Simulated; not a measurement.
# Y on the Ca site in CaF₂: how the atoms around it move

Y on the Ca site in CaF₂, a crystal with space group Fm3̄m: neutral, in a supercell of 81 atoms whose total spin moment was set to 1 μB. The atoms were relaxed with PBEsol.

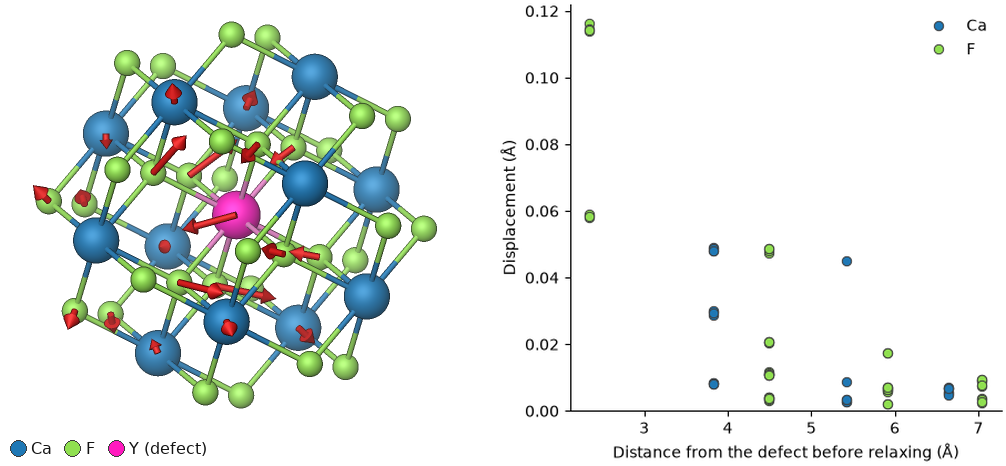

Left: the surroundings of the defect before relaxing, with arrows 13 times as long as the displacements. Right: how far each other atom moves.

The nearest neighbours of the Y atom are eight F. Their distance from it shrinks from 2.35 to 2.32 Å on average. They don't all do so alike: afterwards they lie between 2.29 and 2.36 Å away. Most of their motion is sideways. Y itself leaves the site's centre by 0.11 Å. The largest displacement of another atom is 0.12 Å; beyond 5.7 Å, half the shortest distance between a defect and its periodic image, no atom moves by more than 0.02 Å.

Run time: 11 min on 4 threads of Arm Neoverse V1, shared host (relaxation of atoms, PBEsol, spin-polarised, Ca26YF54, 81 atoms, k-mesh 1×1×1, cutoff 420 eV).
